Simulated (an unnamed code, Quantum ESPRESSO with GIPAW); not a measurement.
# 29Si and 7Li NMR of substituted LiSiNO

The structure was built from a prototype and need not be the compound's stable phase.

Aim: build a small model, relax it by DFT, and compute the NMR parameters of every atom, sorted by its surroundings. The system is Ge3SiLi4O4N4, made from LiSiNO: 3 of 4 Si replaced by Ge at random.

### Step 1. Relaxation by DFT

NMR parameters follow bond lengths and angles closely, so the start is relaxed by DFT first. Cell and atoms are free.

This step: DFT, PBE, plane-wave PAW, default files, scalar-relativistic, relaxation (unnamed code).

Input file input.yaml:

```yaml
crystal:
  lattice:
    - [5.257372, 0.0, 0.0]
    - [0.0, 6.434132, 0.0]
    - [0.0, 0.0, 4.812258]
  atoms:
    - { symbol: Ge, position: [0.579091, 0.876962, 0.009013] }
    - { symbol: Ge, position: [0.925699, 0.877793, 0.510035] }
    - { symbol: Ge, position: [0.414274, 0.11797, 0.500488] }
    - { symbol: Si, position: [0.084944, 0.124143, 0.009886] }
    - { symbol: Li, position: [0.108452, 0.605126, 0.005276] }
    - { symbol: Li, position: [0.896164, 0.386948, 0.498175] }
    - { symbol: Li, position: [0.387511, 0.614454, 0.481873] }
    - { symbol: Li, position: [0.588511, 0.386724, 0.00156] }
    - { symbol: O, position: [0.538833, 0.342046, 0.592131] }
    - { symbol: O, position: [0.955364, 0.345416, 0.094969] }
    - { symbol: O, position: [0.466417, 0.66101, 0.086706] }
    - { symbol: O, position: [0.039526, 0.662214, 0.597898] }
    - { symbol: "N", position: [0.890545, 0.915261, 0.13957] }
    - { symbol: "N", position: [0.110314, 0.088954, 0.655999] }
    - { symbol: "N", position: [0.605249, 0.907979, 0.655715] }
    - { symbol: "N", position: [0.39214, 0.094136, 0.149609] }
kpoints:
  mp_grid: { grid: [2, 2, 2] }
scf:
  occupations: { method: fermi_dirac, width: 0.05 }
hamiltonian:
  xc: pbe
output:
  forces: true
  stress: true
relax:
  f_tol: 0.03
  max_steps: 100
  escape_saddle: false
  cell: { stress_tol: 0.3, fix: [] }
```

On the command line:

```
$ dft run input.yaml --threads 4 --pin off --max-ram 8192MiB --backend cpu --events-out ev --progress --plain --runs-dir out
```

Numbers of over 12 decimals in the logs are rounded to 6 here.

The program printed:

```text
Engine: dft, aarch64-unknown-linux-gnu
Pseudopotentials: kind: paw
Pseudopotential: Ge, paw, valence charge 14, recommended cutoff 420 eV (normal), Ge.paw
Pseudopotential: Si, paw, valence charge 4, recommended cutoff 420 eV (normal), Si.paw
Pseudopotential: Li, paw, valence charge 3, recommended cutoff 420 eV (normal), Li.paw
Pseudopotential: O, paw, valence charge 6, recommended cutoff 420 eV (normal), O.paw
Pseudopotential: N, paw, valence charge 5, recommended cutoff 420 eV (normal), N.paw
Functional definition: PBE
  parameter kappa = 0.804
  parameter beta = 0.066725
  exchange = pbe_x(kappa = kappa, mu = beta*pi^2/3)
  correlation = pbe_c(beta = beta)
Crystal: 16 atoms, lattice volume = 162.782 Å³
Basis set: ecut = 420 eV, 3177 PW (Γ), exchange–correlation on 72×90×72 points (8 copies of the dense FFT grid, shifted against one another)
Bands: 67, of which v1, the nominal top of the filled ones, is band 51 counted from 1 (50 counted from 0)
Symmetry: 1 space group operations
Space group: P1 (ITA 1), of the structure as read, at distance tolerance 5.5e-5 Å
k-points: 8
Non-local potential: Ge, projectors of the file, l = 0: 2, l = 1: 2, l = 2: 3, l = 3: 1
Non-local potential: Si, projectors of the file, l = 0: 2, l = 1: 2, l = 2: 2
Non-local potential: Li, projectors of the file, l = 0: 3, l = 1: 2, l = 2: 1
Non-local potential: O, projectors of the file, l = 0: 2, l = 1: 2, l = 2: 1
Non-local potential: N, projectors of the file, l = 0: 2, l = 1: 2, l = 2: 1
PAW form: soft (Blöchl's): semilocal exchange-correlation on the pseudo side does not see the compensation charge
PAW one-centre angular grid: Ge, 590 points (default); XC on 64 Gauss nodes
PAW one-centre angular grid: Si, 110 points (default); XC on 64 Gauss nodes
PAW one-centre angular grid: Li, 110 points (default); XC on 64 Gauss nodes
PAW one-centre angular grid: O, 110 points (default); XC on 64 Gauss nodes
PAW one-centre angular grid: N, 110 points (default); XC on 64 Gauss nodes
Initial density: superposition of atomic densities (neutral atoms: chi_scale 0, normalization atom), corrected by the library's trained network
Initial wavefunctions: pseudopotential atomic-orbital guess
Functional: x = pbe(κ = 0.804, μ = 0.219515), c = pbe(β = 0.066725)
SCF iter   1: F=—  HF=-18153.762660 eV  |F-HF|=—  |Δ(HF+E_count)|=         —  Δρ=2.21e-3  dr2=4.94e-3  ethr=1.77e-3  ⟨swp⟩=5.9  Hψ=2367  notcnv=0  defer=22
preconditioner: auto → Resta (q_TF=auto, 2.524 Å⁻¹)  ε∞=2.9  [insulator: Δε(μ)=4.748 eV  Ē_g=20.260 eV  σ=0.050 eV  W_gap=1.00  n_scr=38 (ndim 8)  ℏωp=28.2 eV  f_vac=0.035  D(μ)=0.00/eV (n_scr^D=0)  ε∞_Penn≈2.9]
SCF iter   2: F=—  HF=-18153.763689 eV  |F-HF|=—  |Δ(HF+E_count)|=   1.03e-3  Δρ=1.11e-3  dr2=8.62e-4  ethr=4.84e-6  ⟨swp⟩=2.0  Hψ=779  notcnv=0  defer=35
SCF iter   3: F=—  HF=-18153.764181 eV  |F-HF|=—  |Δ(HF+E_count)|=   4.93e-4  Δρ=4.87e-4  dr2=2.15e-4  ethr=8.45e-7  ⟨swp⟩=2.0  Hψ=642  notcnv=0  defer=35
SCF iter   4: F=—  HF=-18153.764337 eV  |F-HF|=—  |Δ(HF+E_count)|=   1.56e-4  Δρ=1.02e-4  dr2=1.62e-5  ethr=2.11e-7  ⟨swp⟩=2.0  Hψ=697  notcnv=0  defer=35
SCF iter   5: F=—  HF=-18153.764482 eV  |F-HF|=—  |Δ(HF+E_count)|=   1.45e-4  Δρ=4.42e-5  dr2=2.70e-6  ethr=1.59e-8  ⟨swp⟩=2.0  Hψ=844  notcnv=0  defer=35
SCF iter   6: F=—  HF=-18153.764484 eV  |F-HF|=—  |Δ(HF+E_count)|=   1.47e-6  Δρ=2.39e-5  dr2=8.84e-7  ethr=2.65e-9  ⟨swp⟩=2.0  Hψ=703  notcnv=0  defer=35
SCF iter   7: F=-18153.764484 eV  HF=-18153.764484 eV  |F-HF|=8.02e-9  |Δ(HF+E_count)|=   4.36e-8  Δρ=4.64e-6  dr2=3.98e-8  ethr=9.80e-11  ⟨swp⟩=3.0  Hψ=1874  notcnv=0
SCF 1 converged in 7 iterations: F = -18153.764484 eV  dr2 = 3.98e-8
[...]
relax step   8: F+E_penalty+E_count = -18156.67254790 eV  Δ(F+E_penalty+E_count) = +1.018e-3 eV  max|allowed force component| = 1.869e-2 eV/Å  Δτ_max = 0.0063 Å  P = +0.030 GPa  Ω = 175.174 Å³  energy of the carried Pulay correction = -2.404e-3 eV  (5 SCF iters, dr2 threshold 9.18e-7 eV, accepted)
[...]
relax step   9: F+E_penalty+E_count = -18156.67471604 eV  Δ(F+E_penalty+E_count) = -2.168e-3 eV  max|allowed force component| = 1.860e-2 eV/Å  Δτ_max = 0.0000 Å  P = +0.040 GPa  Ω = 175.174 Å³  stress off target by 5.95e-2 GPa  SCF on the basis re-selected at this cell (its energy is not comparable with the rows above)  (5 SCF iters)
basis re-selected at this cell: Δ(F+E_penalty+E_count) = -2.168e-3 eV, ΔP = +0.010 GPa vs the last step (what re-selecting the basis moved, of the pressure what is left beyond the Pulay correction that the steps carried, after the strain that the cell walked since its last selection, with what the two solves' SCF thresholds leave and, on support functions, any second-order correction that the steps lacked; it is no m [...]
SCF converged after 5 iterations
Free energy (F): -18156.674716 eV
Harris-Foulkes:  -18156.674716 eV  (|F-HF|=1.02e-7)
Internal energy: -18156.674716 eV  (E = F + TS)
E sigma→0 (E₀):  -18156.674716 eV
Fermi energy:    7.259870 eV
--- Per-component energies (eV) ---
  E_band       = -857.194229
  E_kinetic    = 1701.491366
  E_local      = -11253.167618  (includes V_loc(G=0)·N_el)
  E_nonlocal   = 1537.852331
  E_hartree    = 4688.370338
  E_xc         = -864.445987
  E_vxc        = -984.126730  (∫ρ·V_xc dr)
  E_paw        = -7813.441325  (= ΣΔE_a)
  E_vpaw       = -1235.997528  (= ΣTr[D̂ρ^β])
  E_aug_tail   = 0.011159  (compensation charges beyond the density's cutoff)
  E_ewald      = -6153.344981
  E_smearing   = -0.000000  (= −TS)
  E_closure    = -0.000000  (closes the sum)
  Σ components = -18156.674716   (vs F -18156.674716, Δ=0.00e0)
--- Forces (eV/Å), atoms counted from 1 ---
  atom   1  Ge     0.01343468     0.01458394    -0.00179797
  atom   2  Ge    -0.00666826     0.01457243    -0.00311557
  atom   3  Ge     0.00088182    -0.00984495    -0.00014522
  atom   4  Si    -0.00372786     0.01859558    -0.00283162
  atom   5  Li    -0.00146141    -0.00348973    -0.00062576
  atom   6  Li     0.00025687    -0.00408827    -0.00302594
  atom   7  Li    -0.00080258     0.00057201    -0.00045086
  atom   8  Li     0.00563494    -0.00359059    -0.00297219
  atom   9  O     -0.00239661     0.00277578     0.00181251
  atom  10  O      0.00246731    -0.00488716     0.00100984
  atom  11  O      0.00140632    -0.00483072     0.00237235
  atom  12  O     -0.00169515    -0.00556276     0.00452457
  atom  13  N     -0.01013099    -0.00818896     0.00077634
  atom  14  N      0.00014951     0.00066453     0.00582334
  atom  15  N      0.00463390    -0.00606549    -0.00018855
  atom  16  N     -0.00199198    -0.00120693    -0.00119126
  max |Σ_I F_I| component: 2.60e-5 eV/Å
--- Stress (GPa, compression-positive) ---
        0.047022       0.015211       0.001605
        0.015211       0.035994      -0.012470
        0.001605      -0.012469       0.036458
  P = ⅓ Tr σ = 0.0398 GPa (0.398 kbar)
--- Relaxed structure (7 steps of the walk, 7 accepted, 2 SCFs on fresh bases) ---
  F+E_penalty+E_count = -18156.67471604 eV   max|allowed force component| = 1.860e-2 eV/Å   (the final SCF, on the basis selected at the relaxed cell)
  cell:  # Å, volume = 175.1738 Å³
    - [5.401685, 0.00239626, 0.000661524]
    - [0.00293261, 6.509858, 0.00454571]
    - [0.000605516, 0.00339986, 4.981598]
  atoms:
    - { symbol: Ge, position: [0.574328, 0.877681, 0.010628] }
    - { symbol: Ge, position: [0.921549, 0.877494, 0.511012] }
    - { symbol: Ge, position: [0.414959, 0.129959, 0.511563] }
    - { symbol: Si, position: [0.075305, 0.125879, 0.012344] }
    - { symbol: Li, position: [0.103816, 0.603851, -0.00905289] }
    - { symbol: Li, position: [0.901024, 0.388616, 0.491733] }
    - { symbol: Li, position: [0.401938, 0.613496, 0.493556] }
    - { symbol: Li, position: [0.603033, 0.389619, -0.00746701] }
    - { symbol: O, position: [0.556728, 0.359918, 0.601641] }
    - { symbol: O, position: [0.954143, 0.342770, 0.099518] }
    - { symbol: O, position: [0.448809, 0.641731, 0.104837] }
    - { symbol: O, position: [0.054207, 0.642483, 0.599844] }
    - { symbol: N, position: [0.901043, 0.913252, 0.136072] }
    - { symbol: N, position: [0.097420, 0.101278, 0.659707] }
    - { symbol: N, position: [0.594526, 0.898729, 0.635134] }
    - { symbol: N, position: [0.380206, 0.100380, 0.137834] }
```

The job ended after 12 s (4 threads of Arm Neoverse V2, shared host; peak memory 0.62 GiB; 43 s of CPU time).

Step by step:

```
step  energy less that of the first step (eV)  largest force component (eV/Å)  pressure (GPa)  volume (Å³)
   1                                   0.0000                          8.0964           25.01       162.78
   2                                  -2.2382                          3.0952            9.22       170.33
   3                                  -2.7830                          0.7186           -1.09       174.85
   4                                  -2.8303                          0.3666           -1.22       175.74
   5                                  -2.8527                          0.0540           -0.10       174.51
   6                                  -2.8540                          0.0099            0.01       174.38
  7*                                  -2.9091                          0.0098            0.49       174.38
   8                                  -2.9081                          0.0187            0.03       175.17
  9*                                  -2.9102                          0.0186            0.04       175.17
```

Relaxation steps marked * repeat the geometry before them on a plane-wave basis chosen anew for their cell, so energy and pressure can jump there.

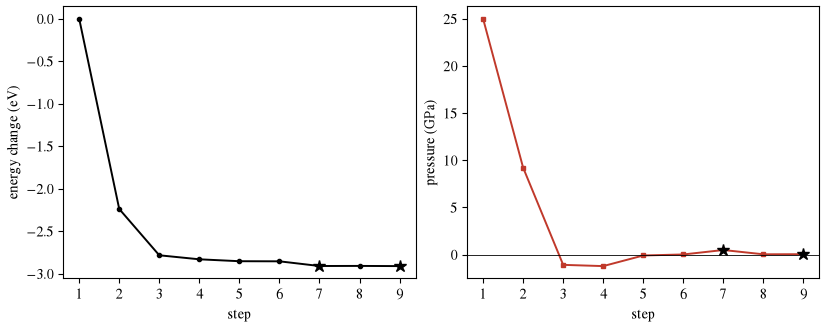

Energy and pressure along the relaxation. Stars mark steps on a basis chosen anew.

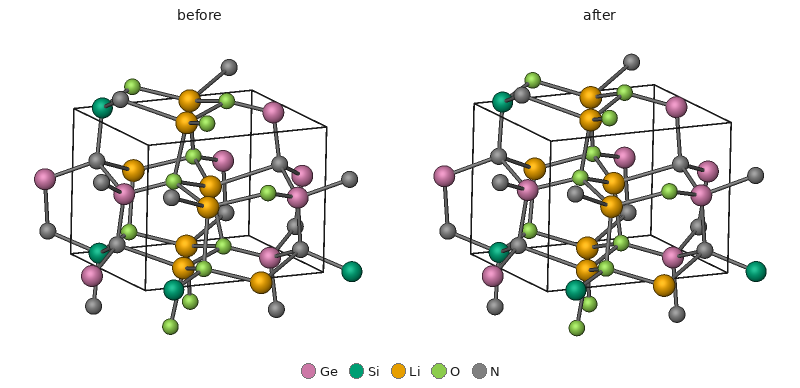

Before and after, at one scale.

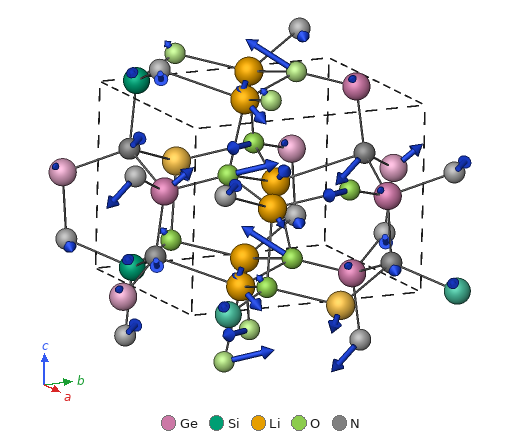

Displacements in the relaxation, exaggerated, measured against the changing cell; the longest in the cell stands for 0.18 Å. Some periodic images of atoms are drawn too.

| cell as run | before | after | change |
| --- | --- | --- | --- |
| a (Å) | 5.257 | 5.402 | +2.7 % |
| b (Å) | 6.434 | 6.510 | +1.2 % |
| c (Å) | 4.812 | 4.982 | +3.5 % |
| α (°) | 90.00 | 89.92 | -0.1 % |
| β (°) | 90.00 | 89.99 | -0.0 % |
| γ (°) | 90.00 | 89.95 | -0.1 % |
| volume (Å³/atom) | 10.17 | 10.95 | +7.6 % |

The atoms that moved most (Å, as changes of fractional coordinates times the final cell):

```csv
atom,dx,dy,dz,length
O11,-0.095,-0.125,0.090,0.181
O9,0.097,0.116,0.047,0.159
O12,0.079,-0.128,0.010,0.151
N15,-0.058,-0.060,-0.103,0.132
N14,-0.070,0.080,0.019,0.108
Li7,0.078,-0.006,0.058,0.097
N16,-0.064,0.041,-0.059,0.096
Ge3,0.004,0.078,0.055,0.096
```

Final coordinates:

```
Ge Si Li O N
1.0
     5.40168    0.00240    0.00066
     0.00293    6.50986    0.00455
     0.00061    0.00340    4.98160
Ge Si Li O N
3 1 4 4 4
Direct
  0.57433 0.87768 0.01063
  0.92155 0.87749 0.51101
  0.41496 0.12996 0.51156
  0.07531 0.12588 0.01234
  0.10382 0.60385 0.99095
  0.90102 0.38862 0.49173
  0.40194 0.61350 0.49356
  0.60303 0.38962 0.99253
  0.55673 0.35992 0.60164
  0.95414 0.34277 0.09952
  0.44881 0.64173 0.10484
  0.05421 0.64248 0.59984
  0.90104 0.91325 0.13607
  0.09742 0.10128 0.65971
  0.59453 0.89873 0.63513
  0.38021 0.10038 0.13783
```

### Step 2. Field gradients

Quadrupolar couplings follow from the ground-state density, with its shape near the nuclei restored by PAW, so they come from a single point.

This step: DFT, PBE, plane waves, default PAW files, scalar-relativistic, field gradients, on the relaxed atoms.

Input file input.yaml:

```yaml
crystal:
  lattice:
    - [5.40168492, 0.00239626, 0.00066152]
    - [0.00293261, 6.50985828, 0.00454571]
    - [0.00060552, 0.00339986, 4.98159837]
  atoms:
    - { symbol: Ge, position: [0.57432827, 0.87768129, 0.01062751] }
    - { symbol: Ge, position: [0.92154859, 0.87749428, 0.51101198] }
    - { symbol: Ge, position: [0.41495859, 0.12995944, 0.5115626] }
    - { symbol: Si, position: [0.07530549, 0.12587855, 0.01234389] }
    - { symbol: Li, position: [0.10381581, 0.60385097, -0.00905289] }
    - { symbol: Li, position: [0.90102412, 0.38861616, 0.49173314] }
    - { symbol: Li, position: [0.40193777, 0.61349623, 0.49355611] }
    - { symbol: Li, position: [0.60303298, 0.38961858, -0.00746701] }
    - { symbol: O, position: [0.55672807, 0.35991794, 0.60164135] }
    - { symbol: O, position: [0.954143, 0.34277024, 0.09951784] }
    - { symbol: O, position: [0.4488089, 0.64173115, 0.10483726] }
    - { symbol: O, position: [0.05420698, 0.6424833, 0.59984399] }
    - { symbol: "N", position: [0.90104325, 0.91325174, 0.13607172] }
    - { symbol: "N", position: [0.09741959, 0.10127756, 0.65970699] }
    - { symbol: "N", position: [0.59452621, 0.89872856, 0.63513434] }
    - { symbol: "N", position: [0.3802064, 0.10038001, 0.13783419] }
kpoints:
  mp_grid: { grid: [3, 3, 3] }
scf:
  occupations: { method: fixed }
hamiltonian:
  xc: pbe
  pseudopotentials: { kind: paw, frozen_core: stored }
output:
  forces: true
  stress: true
  efg:
    quadrupole_moments_barn: { Ge: -0.196, Li: -0.0401, O: -0.02558, "N": 0.02044 }
```

On the command line:

```
$ dft run input.yaml --threads 2 --pin off --max-ram 5120MiB --backend cpu --events-out ev --progress --plain --runs-dir out
```

The program printed:

```text
[... set-up, SCF cycles and energies left out ...]
--- PAW observables at the nuclei: V_zz in 10²¹ V/m², potentials from the cell's mean, atoms counted from 1 ---
  atom   1  Ge V_zz =    -5.380384   η = 0.2038   by run symmetry: allowed   C_q = +25.4990 MHz
            electrostatic potential = -4319.220585 V   contact ρ = none
  atom   2  Ge V_zz =    -5.317711   η = 0.1191   by run symmetry: allowed   C_q = +25.2020 MHz
            electrostatic potential = -4319.227561 V   contact ρ = none
  atom   3  Ge V_zz =    -5.488208   η = 0.1987   by run symmetry: allowed   C_q = +26.0100 MHz
            electrostatic potential = -4319.233932 V   contact ρ = none
  atom   4  Si V_zz =    -2.368869   η = 0.1861   by run symmetry: allowed
            electrostatic potential = -1357.778040 V   contact ρ = none
  atom   5  Li V_zz =    +0.190041   η = 0.2153   by run symmetry: allowed   C_q = -0.1843 MHz
            electrostatic potential = -170.573723 V   contact ρ = none
  atom   6  Li V_zz =    +0.164190   η = 0.3462   by run symmetry: allowed   C_q = -0.1592 MHz
            electrostatic potential = -170.733412 V   contact ρ = none
  atom   7  Li V_zz =    +0.146078   η = 0.2857   by run symmetry: allowed   C_q = -0.1416 MHz
            electrostatic potential = -170.907195 V   contact ρ = none
  atom   8  Li V_zz =    +0.180201   η = 0.2793   by run symmetry: allowed   C_q = -0.1747 MHz
            electrostatic potential = -170.645188 V   contact ρ = none
  atom   9  O  V_zz =   +10.345940   η = 0.0390   by run symmetry: allowed   C_q = -6.3992 MHz
            electrostatic potential = -622.333103 V   contact ρ = none
  atom  10  O  V_zz =    +4.875373   η = 0.1464   by run symmetry: allowed   C_q = -3.0155 MHz
            electrostatic potential = -622.448477 V   contact ρ = none
  atom  11  O  V_zz =   +10.299366   η = 0.0614   by run symmetry: allowed   C_q = -6.3704 MHz
            electrostatic potential = -622.352904 V   contact ρ = none
  atom  12  O  V_zz =   +10.328045   η = 0.0503   by run symmetry: allowed   C_q = -6.3881 MHz
            electrostatic potential = -622.327257 V   contact ρ = none
  atom  13  N  V_zz =    -5.726067   η = 0.3937   by run symmetry: allowed   C_q = -2.8300 MHz
            electrostatic potential = -513.223708 V   contact ρ = none
  atom  14  N  V_zz =    -5.621785   η = 0.3220   by run symmetry: allowed   C_q = -2.7785 MHz
            electrostatic potential = -513.282803 V   contact ρ = none
  atom  15  N  V_zz =    -5.904896   η = 0.0371   by run symmetry: allowed   C_q = -2.9184 MHz
            electrostatic potential = -513.118323 V   contact ρ = none
  atom  16  N  V_zz =    -5.563118   η = 0.3975   by run symmetry: allowed   C_q = -2.7495 MHz
            electrostatic potential = -513.230288 V   contact ρ = none
```

Elapsed: 8.8 s, on 2 threads of Intel Xeon at 2.30GHz, shared host; peak memory 0.5 GiB.

The largest coupling is 26.0 MHz, on Ge3 (Ge[4]).

(Part 1 of 2 ends here.)

[Banner, clock, file and message-heading lines were taken out of the pw.x and gipaw.x logs.]

[Logs are printed without paths, hosts, clocks, repeated set-up lines and the standing remarks that a program may print on its own settings, such as how far it seeks lower states.]

[Hosts, paths, dates, database ids (printed as entryN), source tags and the programs' standing remarks are cut or masked in the printed files.]

[Where a shifted k mesh is named, it is that of the shielding runs; field gradients and relaxations by the unnamed code can have run on the unshifted mesh.]

[This study's Quantum ESPRESSO runs used a patched development version (8.0dev).]
